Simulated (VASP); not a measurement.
# SnSe: structure and properties in VASP

What structure and properties does PBE give SnSe, and how near are they to the measured ones? The steps: relaxing cell and atoms (PBE), second relaxation, single point with fields (PBE), band structure (PBE), total and projected DOS (PBE), vibrations at Γ (PBE), volume scan with PBE, fit for PBE, optical spectrum (PBE), core-level energies (PBE), bands along the symmetry lines (PBE + SOC) and band structure (HSE06). The start is a cell from a database of measured crystal structures.

Method: PBE; plane waves and PAW (Sn_d, Se), in the first sound run; inputs show where later runs differ, in VASP 6.6.1.

The experiments to compare with:

“Direct observation of double valence-band extrema and anisotropic effective masses of the thermoelectric material SnSe” (2017, arxiv:1712.09198) quotes from earlier work for SnSe, orthorhombic Pnma layered (bulk crystal, 295 K): lattice constant a (a (layer stacking direction)) 11.501 Å [literature structure used as calculation input; not this paper's sample]; lattice constant b 4.153 Å [literature structure used as calculation input; not this paper's sample]; lattice constant c 4.445 Å [literature structure used as calculation input; not this paper's sample].

For SnSe, orthorhombic Pnma layered (pristine undoped p-type crystal polished to about 20 um, 295 K), “Giant Room‐Temperature Power Factor in p‐Type Thermoelectric SnSe under High Pressure” (2022, pmc:9284162) gives, by near-infrared absorption spectroscopy: band gap (indirect optical gap from absorption edge) 0.83 eV [indirect gap from room-temperature absorption edge of a polished piece about 20 µm thick].

For SnSe, GeS-type orthorhombic (Phase I) (CVT-grown SnSe in DAC, Daphne 7373 medium, 300 K), “Topological Dirac line nodes and superconductivity coexist in SnSe at high pressure” (2016, arxiv:1608.06763) gives, by EOS fit to synchrotron XRD P-V data: bulk modulus (B0, third-order Birch-Murnaghan) 39.8 GPa [equation-of-state fit parameter, correlated with B' and V0; no uncertainty given].

The database entry behind the starting cell differs from later determinations by our own check (an axis about 0.9 % long against later determinations), so it need not match the best structure at ambient conditions.

## Step 1: Set-up

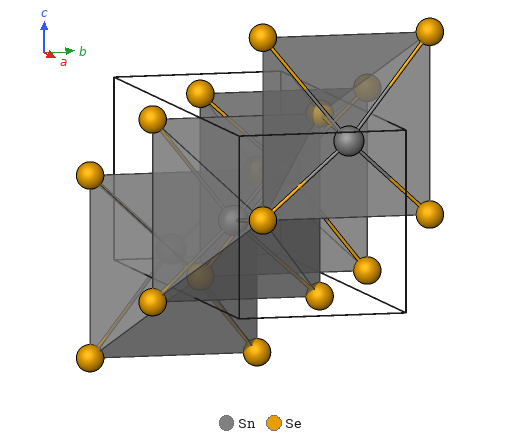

Start, viewed slightly off an axis; tin grey, selenium orange. Some periodic images of atoms are drawn too.

Coordinates:

```cif
data_structure
_symmetry_space_group_name_H-M 'Pnma'
_symmetry_Int_Tables_number 62
_cell_length_a 11.4200
_cell_length_b 4.1900
_cell_length_c 4.4600
_cell_angle_alpha 90.000
_cell_angle_beta 90.000
_cell_angle_gamma 90.000
_cell_volume 213.41
loop_
_atom_site_label
_atom_site_type_symbol
_atom_site_symmetry_multiplicity
_atom_site_Wyckoff_symbol
_atom_site_fract_x
_atom_site_fract_y
_atom_site_fract_z
_atom_site_occupancy
Sn1 Sn 4 c 0.12300 0.25000 0.09100 1
Se1 Se 4 c 0.35700 0.25000 0.01600 1
```

## Step 2: Relaxing cell and atoms (PBE)

The start need not lie at this functional's minimum. ISIF = 3 frees volume, shape and positions, and EDIFFG sets the threshold on forces and stress at which the search stops. PBE, the usual starting point, adds the gradient of the density.

The input, INCAR:

```
SYSTEM = SnSe
PREC = Accurate
ENCUT = 400
EDIFF = 1E-06
NELM = 100
ISMEAR = 0
SIGMA = 0.05
LREAL = .FALSE.
ALGO = Normal
GGA = PE
NBANDS = 49
LORBIT = 11
LWAVE = .FALSE.
LCHARG = .FALSE.
KPAR = 4
IBRION = 2
NSW = 60
ISIF = 3
EDIFFG = -0.01
```

The input, POSCAR:

```
SnSe
1.0
   11.4200000000      0.0000000000      0.0000000000
    0.0000000000      4.1900000000      0.0000000000
    0.0000000000      0.0000000000      4.4600000000
Sn Se
4 4
Direct
    0.1230000000      0.2500000000      0.0910000000
    0.3770000000      0.7500000000      0.5910000000
    0.6230000000      0.2500000000      0.4090000000
    0.8770000000      0.7500000000      0.9090000000
    0.3570000000      0.2500000000      0.0160000000
    0.1430000000      0.7500000000      0.5160000000
    0.8570000000      0.2500000000      0.4840000000
    0.6430000000      0.7500000000      0.9840000000
```

The input, KPOINTS:

```
Automatic mesh
0
Gamma
3 6 6
0 0 0
```

PAW data sets: Sn_d and Se (PBE family, release 64).

The run is started by

```console
$ mpirun -np 4 vasp_std
```

The log of the run:

```text
[banner, memory and clock lines left out]
running    4 mpi-ranks, on    1 nodes
 distrk:  each k-point on    1 cores,    4 groups
 distr:  one band on    1 cores,    1 groups

 POSCAR found type information on POSCAR SnSe
 POSCAR found :  2 types and       8 ions
 LDA part: xc-table for (Slater+PW92), standard interpolation
 POSCAR, INCAR and KPOINTS ok, starting setup
 FFT: planning ... GRIDC
 FFT: planning ... GRID_SOFT
 FFT: planning ... GRID
 WAVECAR not read
 entering main loop
       N       E                     dE             d eps       ncg     rms          rms(c)
DAV:   1     0.793403645814E+03    0.79340E+03   -0.32125E+04  3306   0.180E+03
DAV:   2     0.983636017198E+02   -0.69504E+03   -0.67532E+03  3168   0.523E+02
DAV:   3    -0.254822190823E+02   -0.12385E+03   -0.11823E+03  3795   0.188E+02
DAV:   4    -0.332536651770E+02   -0.77714E+01   -0.76578E+01  3697   0.490E+01
DAV:   5    -0.335009408013E+02   -0.24728E+00   -0.24683E+00  3699   0.919E+00    0.656E+00
DAV:   6    -0.327802376044E+02    0.72070E+00   -0.13285E+00  4285   0.565E+00    0.412E+00
DAV:   7    -0.327733446971E+02    0.68929E-02   -0.58338E-01  4123   0.271E+00    0.151E+00
DAV:   8    -0.327698977490E+02    0.34469E-02   -0.63958E-02  4074   0.160E+00    0.341E-01
DAV:   9    -0.327701725478E+02   -0.27480E-03   -0.85118E-03  3973   0.596E-01    0.107E-01
DAV:  10    -0.327702477259E+02   -0.75178E-04   -0.80829E-04  3882   0.149E-01    0.585E-02
DAV:  11    -0.327703170492E+02   -0.69323E-04   -0.28253E-04  4193   0.923E-02    0.217E-02
DAV:  12    -0.327703012168E+02    0.15832E-04   -0.41099E-05  3941   0.348E-02    0.786E-03
DAV:  13    -0.327703017211E+02   -0.50434E-06   -0.78226E-06  3050   0.984E-03
   1 F= -.32770302E+02 E0= -.32770302E+02  d E =-.327703E+02
 curvature:   0.00 expect dE= 0.000E+00 dE for cont linesearch  0.000E+00
 trial: gam= 0.00000 g(F)=  0.348E-01 g(S)=  0.240E+00 ort = 0.000E+00 (trialstep = 0.100E+01)
 search vector abs. value=  0.275E+00
 bond charge predicted
       N       E                     dE             d eps       ncg     rms          rms(c)
DAV:   1    -0.350296079168E+02   -0.22593E+01   -0.64439E+01  4073   0.768E+01    0.849E+00
DAV:   2    -0.333361077173E+02    0.16935E+01   -0.48462E+00  3741   0.201E+01    0.377E+00
DAV:   3    -0.328720976446E+02    0.46401E+00   -0.16177E+00  4115   0.102E+01    0.858E-01
DAV:   4    -0.328519006160E+02    0.20197E-01   -0.82509E-02  3764   0.180E+00    0.400E-01
DAV:   5    -0.328471743753E+02    0.47262E-02   -0.10517E-02  4018   0.554E-01    0.167E-01
DAV:   6    -0.328469443170E+02    0.23006E-03   -0.21778E-03  3801   0.328E-01    0.770E-02
DAV:   7    -0.328468871150E+02    0.57202E-04   -0.25093E-04  4179   0.930E-02    0.228E-02
DAV:   8    -0.328468846207E+02    0.24943E-05   -0.56720E-05  4239   0.566E-02    0.816E-03
DAV:   9    -0.328468874340E+02   -0.28133E-05   -0.52889E-06  2921   0.121E-02    0.340E-03
DAV:  10    -0.328468875654E+02   -0.13137E-06   -0.94679E-07  1885   0.741E-03
   2 F= -.32846888E+02 E0= -.32846888E+02  d E =-.765858E-01
[... from here on, the cycles between the ionic steps are left out ...]
   3 F= -.32862234E+02 E0= -.32862234E+02  d E =-.919321E-01
   4 F= -.32866269E+02 E0= -.32866269E+02  d E =-.403505E-02
   5 F= -.32868314E+02 E0= -.32868314E+02  d E =-.608062E-02
   6 F= -.32871286E+02 E0= -.32871286E+02  d E =-.297107E-02
   7 F= -.32872940E+02 E0= -.32872940E+02  d E =-.462511E-02
   8 F= -.32873878E+02 E0= -.32873878E+02  d E =-.938883E-03
   9 F= -.32873902E+02 E0= -.32873902E+02  d E =-.962284E-03
  10 F= -.32874774E+02 E0= -.32874774E+02  d E =-.871931E-03
  11 F= -.32875019E+02 E0= -.32875019E+02  d E =-.111674E-02
  12 F= -.32875378E+02 E0= -.32875378E+02  d E =-.359057E-03
  13 F= -.32875454E+02 E0= -.32875454E+02  d E =-.435579E-03
  14 F= -.32875903E+02 E0= -.32875903E+02  d E =-.448953E-03
  15 F= -.32876856E+02 E0= -.32876856E+02  d E =-.140207E-02
  16 F= -.32876940E+02 E0= -.32876940E+02  d E =-.148556E-02
  17 F= -.32877205E+02 E0= -.32877205E+02  d E =-.175076E-02
  18 F= -.32877367E+02 E0= -.32877367E+02  d E =-.162066E-03
  19 F= -.32877761E+02 E0= -.32877761E+02  d E =-.556313E-03
  20 F= -.32878172E+02 E0= -.32878172E+02  d E =-.966834E-03
  21 F= -.32878206E+02 E0= -.32878206E+02  d E =-.100077E-02
  22 F= -.32878369E+02 E0= -.32878369E+02  d E =-.163298E-03
  23 F= -.32878584E+02 E0= -.32878584E+02  d E =-.378683E-03
  24 F= -.32878676E+02 E0= -.32878676E+02  d E =-.914194E-04
  25 F= -.32878803E+02 E0= -.32878803E+02  d E =-.218394E-03
  26 F= -.32878818E+02 E0= -.32878818E+02  d E =-.233725E-03
  27 F= -.32878900E+02 E0= -.32878900E+02  d E =-.815538E-04
  28 F= -.32878929E+02 E0= -.32878929E+02  d E =-.110846E-03
  29 F= -.32879007E+02 E0= -.32879007E+02  d E =-.780926E-04
  30 F= -.32879188E+02 E0= -.32879188E+02  d E =-.259162E-03
 curvature:  -7.00 expect dE=-0.549E-03 dE for cont linesearch -0.106E-03
 ZBRENT: increasing intervall
 opt :   4.2568  next Energy=   -32.879398 (dE=-0.469E-03)
 bond charge predicted
       N       E                     dE             d eps       ncg     rms          rms(c)
DAV:   1    -0.328775640590E+02    0.16240E-02   -0.50660E-01  3303   0.299E+00    0.189E-01
DAV:   2    -0.328794727210E+02   -0.19087E-02   -0.21193E-02  4127   0.822E-01    0.680E-02
DAV:   3    -0.328794479926E+02    0.24728E-04   -0.43926E-04  3695   0.116E-01    0.550E-02
DAV:   4    -0.328794111073E+02    0.36885E-04   -0.84053E-05  3940   0.612E-02    0.187E-02
DAV:   5    -0.328794118862E+02   -0.77884E-06   -0.34945E-05  3533   0.318E-02    0.650E-03
DAV:   6    -0.328794115925E+02    0.29371E-06   -0.15321E-06  2051   0.946E-03
  31 F= -.32879412E+02 E0= -.32879412E+02  d E =-.482648E-03
 curvature: -13.84 expect dE=-0.571E-03 dE for cont linesearch -0.404E-04
 trial: gam=-0.12623 g(F)=  0.234E-04 g(S)=  0.179E-04 ort = 0.499E-04 (trialstep = 0.119E+01)
 search vector abs. value=  0.423E-04
 reached required accuracy - stopping structural energy minimisation
```

It took 28 min on 4 MPI ranks of AMD EPYC 7R43, shared host; peak memory 1.4 GiB.

Lines that name or quote the potential files are left out of all logs, and their timing lines are given in words.

From OUTCAR (step 2):

```text
ion  position               nearest neighbor table
   1  0.123  0.250  0.091-   5 2.69   6 2.83   6 2.83   4 3.60   4 3.60
   2  0.377  0.750  0.591-   6 2.69   5 2.83   5 2.83   3 3.60   3 3.60
   3  0.623  0.250  0.409-   7 2.69   8 2.83   8 2.83   2 3.60   2 3.60
   4  0.877  0.750  0.909-   8 2.69   7 2.83   7 2.83   1 3.60   1 3.60
   5  0.357  0.250  0.016-   1 2.69   2 2.83   2 2.83
   6  0.143  0.750  0.516-   2 2.69   1 2.83   1 2.83
   7  0.857  0.250  0.484-   3 2.69   4 2.83   4 2.83
   8  0.643  0.750  0.984-   4 2.69   3 2.83   3 2.83

  LATTYP: Found a simple orthorhombic cell.
 ALAT       =     4.1900000000
 B/A-ratio  =     1.0644391408
 C/A-ratio  =     2.7255369928

 Subroutine GETGRP returns: Found  8 space group operations
 (whereof  2 operations were pure point group operations)

The static configuration has the point symmetry S_2 .
 The point group associated with its full space group is D_2h.

 Found     32 irreducible k-points:

   k-points           NKPTS =     32   k-points in BZ     NKDIM =     32   number of bands    NBANDS=     49

   dimension x,y,z NGX =    80 NGY =   28 NGZ =   30
   dimension x,y,z NGXF=   160 NGYF=   56 NGZF=   60

   ENCUT  =  400.0 eV  29.40 Ry    5.42 a.u.  18.62  6.83  7.27*2*pi/ulx,y,z

   NELECT =      80.0000    total number of electrons

 k-points in reciprocal lattice and weights: Automatic mesh
   0.00000000  0.00000000  0.00000000       0.009
   0.33333333  0.00000000  0.00000000       0.019
   0.00000000  0.16666667  0.00000000       0.019
   0.33333333  0.16666667  0.00000000       0.037
   0.00000000  0.33333333  0.00000000       0.019
   0.33333333  0.33333333  0.00000000       0.037
   0.00000000  0.50000000  0.00000000       0.009
   0.33333333  0.50000000  0.00000000       0.019
   0.00000000  0.00000000  0.16666667       0.019
[...]
0.00000000  0.50000000  0.50000000       0.009
   0.33333333  0.50000000  0.50000000       0.019

 average (electrostatic) potential at core
       1-102.0556       2-102.0556       3-102.0556       4-102.0556       5 -53.1452
       6 -53.1452       7 -53.1452       8 -53.1452

 E-fermi :   5.1338

 k-point     1 :       0.0000    0.0000    0.0000
  band No.  band energies     occupation
    ...
     36       3.0923      2.00000
     37       3.3577      2.00000
     38       3.7190      2.00000
     39       4.2034      2.00000
     40       4.3888      2.00000
     41       5.6436      0.00000
     42       7.6175      0.00000
     43       7.8071      0.00000
     44       7.8597      0.00000
     45       8.0658      0.00000
    ...

 k-point     2 :       0.3333    0.0000    0.0000
  band No.  band energies     occupation
    ...
     36       2.9755      2.00000
     37       3.0799      2.00000
     38       3.2450      2.00000
     39       4.2905      2.00000
     40       4.3819      2.00000
     41       6.6603      0.00000
     42       7.4831      0.00000
     43       7.5747      0.00000
     44       7.8198      0.00000
     45       8.3729      0.00000
    ...

 k-point     3 :       0.0000    0.1667    0.0000
  band No.  band energies     occupation
    ...
     36       3.1806      2.00000
     37       3.3300      2.00000
     38       4.1044      2.00000
     39       4.2138      2.00000
     40       4.2476      2.00000
     41       5.8214      0.00000
     42       6.8300      0.00000
     43       7.5709      0.00000
     44       7.9474      0.00000
     45       7.9941      0.00000
    ...

  Total       -0.0096707      0.0352933      0.0404038      0.0000000      0.0000000      0.0000000
  in kB       -0.0687159      0.2507797      0.2870928      0.0000000      0.0000000      0.0000000
  external PRESSURE =       0.1563855 kB  Pullay stress =       0.0000000 kB

  energy-cutoff  :      400.00
  volume of cell :      225.48
      direct lattice vectors                 reciprocal lattice vectors
    11.770557208  0.000000000  0.000000000     0.084957745  0.000000000  0.000000000
     0.000000000  4.208444149  0.000000000     0.000000000  0.237617505 -0.000000000
     0.000000000  0.000000000  4.551888586     0.000000000 -0.000000000  0.219689033

 POSITION                                       TOTAL-FORCE (eV/Angst)
 -----------------------------------------------------------------------------------
      1.42226      1.05211      0.52063         0.005809     -0.000000     -0.004530
      4.46302      3.15633      2.79657        -0.005809     -0.000000     -0.004530
      7.30754      1.05211      1.75531         0.005809      0.000000      0.004530
     10.34830      3.15633      4.03126        -0.005809      0.000000      0.004530
      4.17885      1.05211      0.10420        -0.002994      0.000000      0.007603
      1.70643      3.15633      2.38014         0.002994      0.000000      0.007603
     10.06413      1.05211      2.17174        -0.002994     -0.000000     -0.007603
      7.59170      3.15633      4.44769         0.002994     -0.000000     -0.007603
 -----------------------------------------------------------------------------------
    total drift:                                0.000000     -0.000000      0.000000

  FREE ENERGIE OF THE ION-ELECTRON SYSTEM (eV)
  ---------------------------------------------------
  free  energy   TOTEN  =       -32.8794115925 eV

  energy  without entropy=      -32.8794115925  energy(sigma->0) =      -32.87941159

 reached required accuracy - stopping structural energy minimisation

 total charge
# of ion       s       p       d       tot
------------------------------------------
    1        1.351   0.728   9.987  12.065
    2        1.351   0.728   9.987  12.065
    3        1.351   0.728   9.987  12.065
    4        1.351   0.728   9.987  12.065
    5        1.472   2.314   0.022   3.808
    6        1.472   2.314   0.022   3.808
    7        1.472   2.314   0.022   3.808
    8        1.472   2.314   0.022   3.808
--------------------------------------------------
tot         11.290  12.169  40.035  63.494

[... 3 further parts left out ...]
```

CONTCAR:

```
SnSe
   1.00000000000000
    11.7705572082553367    0.0000000000000000    0.0000000000000000
     0.0000000000000000    4.2084441489943671    0.0000000000000002
     0.0000000000000000    0.0000000000000000    4.5518885863747807
  Sn              Se
     4     4
Direct
     0.1208318899623348    0.2500000000000000    0.1143766148618211
     0.3791681100376653    0.7500000000000000    0.6143766148618210
     0.6208318899623347    0.2500000000000000    0.3856233851381790
     0.8791681100376653    0.7500000000000000    0.8856233851381790
     0.3550258800306711    0.2500000000000000    0.0228914668911944
     0.1449741199693289    0.7500000000000000    0.5228914668911943
     0.8550258800306711    0.2500000000000000    0.4771085331088056
     0.6449741199693289    0.7500000000000000    0.9771085331088057
```

The gap is read on the k-mesh alone, so it is an upper bound where the band edges lie off the mesh. The bonds form layers, held to each other by dispersion, which PBE lacks, so the spacing between them is unreliable. The run keeps the 8 symmetry operations of its start, so it cannot find a distortion of lower symmetry.

Relaxation path (22 of 31):

```csv
step,energy less that of the first step (eV),largest force (eV/Å),pressure (GPa),volume (Å³)
1,0.0000,0.3270,2.40,213.41
2,-0.0766,0.2172,-0.93,225.94
4,-0.0960,0.0751,0.05,222.10
5,-0.0980,0.0702,0.18,222.09
7,-0.1026,0.0275,-0.10,224.90
8,-0.1036,0.0231,0.08,224.68
10,-0.1045,0.0198,0.03,225.23
11,-0.1047,0.0164,-0.01,225.74
12,-0.1051,0.0243,-0.02,225.88
14,-0.1056,0.0261,-0.01,225.83
15,-0.1066,0.0181,0.06,225.42
17,-0.1069,0.0228,0.16,225.01
18,-0.1071,0.0212,0.13,225.07
20,-0.1079,0.0168,-0.01,225.61
21,-0.1079,0.0226,-0.05,225.74
22,-0.1081,0.0195,-0.03,225.69
24,-0.1084,0.0110,-0.01,225.60
25,-0.1085,0.0108,-0.02,225.72
27,-0.1086,0.0150,0.00,225.61
28,-0.1086,0.0184,0.04,225.45
30,-0.1089,0.0137,0.03,225.46
31,-0.1091,0.0082,0.02,225.48
```

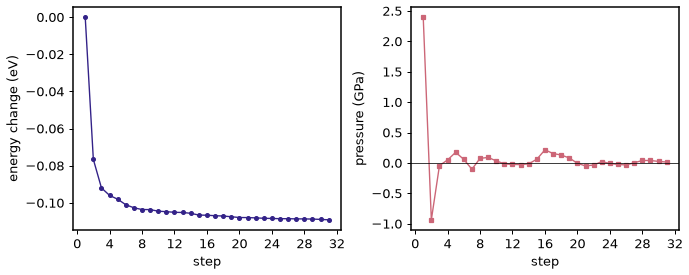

Energy and pressure along the relaxation.

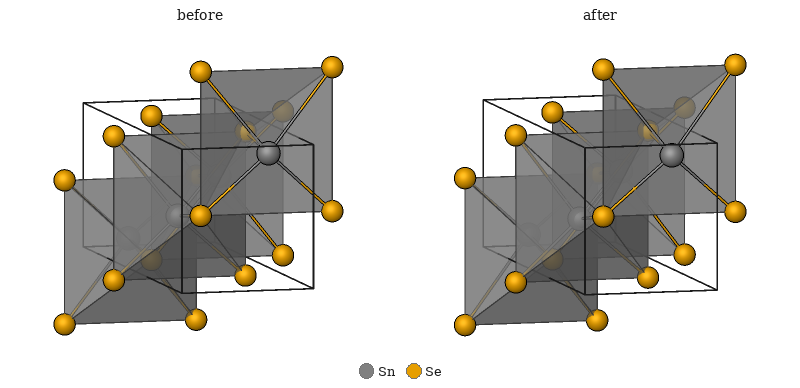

The structure before and after the relaxation, drawn at the same scale.

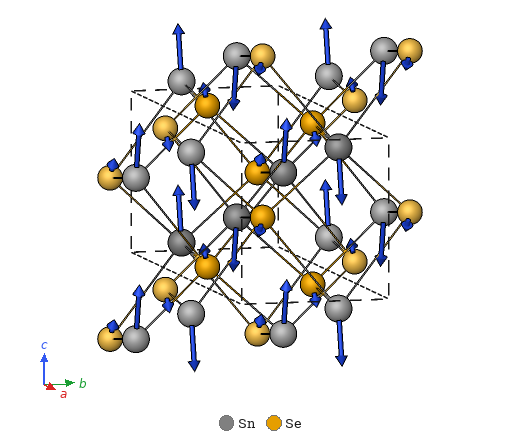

Displacements in the relaxation, exaggerated, measured against the changing cell; the longest in the cell stands for 0.11 Å. Some periodic images of atoms are drawn too.

```csv
"conventional cell, symmetrised",before,after,change
a (Å),11.420,11.771,+3.1 %
b (Å),4.190,4.208,+0.4 %
c (Å),4.460,4.552,+2.1 %
volume (Å³/atom),26.68,28.19,+5.7 %
```

The atoms that moved most (Å, as changes of fractional coordinates times the final cell):

```csv
atom,dx,dy,dz,length
Sn2,0.026,0.000,0.106,0.109
Sn1,-0.026,0.000,0.106,0.109
Sn4,0.026,0.000,-0.106,0.109
Sn3,-0.026,0.000,-0.106,0.109
Se6,0.023,0.000,0.031,0.039
Se7,-0.023,0.000,-0.031,0.039
Se5,-0.023,0.000,0.031,0.039
Se8,0.023,0.000,-0.031,0.039
```

Final coordinates:

```
Sn Se
1.0
    11.77056    0.00000    0.00000
     0.00000    4.20844    0.00000
     0.00000    0.00000    4.55189
Sn Se
4 4
Direct
  0.12083 0.25000 0.11438
  0.37917 0.75000 0.61438
  0.62083 0.25000 0.38562
  0.87917 0.75000 0.88562
  0.35503 0.25000 0.02289
  0.14497 0.75000 0.52289
  0.85503 0.25000 0.47711
  0.64497 0.75000 0.97711
```

This step gave:

```
electrons                       : 80
bands                           : 49
irreducible k-points            : 32
symmetry operations             : 8
free energy (TOTEN)             : -32.88 eV
Fermi energy                    : 5.134 eV
pressure                        : 0.01564 GPa
metallic                        : no
valence top at k                : 0, 0, 0.3333
conduction bottom at k          : 0, 0.3333, 0
least direct gap at k           : 0, 0.3333, 0
SCF cycles over all ionic steps : 205
gap on the k-mesh               : 0.6183 eV
least direct gap on the k-mesh  : 0.8462 eV
```

It ends with a largest force of 0.008 eV/Å and a pressure of 0.02 GPa. The volume lies +5.7 % from that of the database's start.

[end of part 1 of 9]

[Lines on the potential files, build, host, timing and source positions are cut from VASP's logs without a mark.]

[Logs are printed without paths, hosts, clocks, repeated set-up lines and the standing remarks that a program may print on its own settings, such as how far it seeks lower states.]

[Hosts, paths, dates, database ids (printed as entryN), source tags and the programs' standing remarks are cut or masked in the printed files.]

[A measured line is paired with the nearest computed mode of its activity, which favours agreement.]

[In band tables of VASP the shares of atoms and orbitals are scaled to a sum of 1 inside the atoms' spheres.]
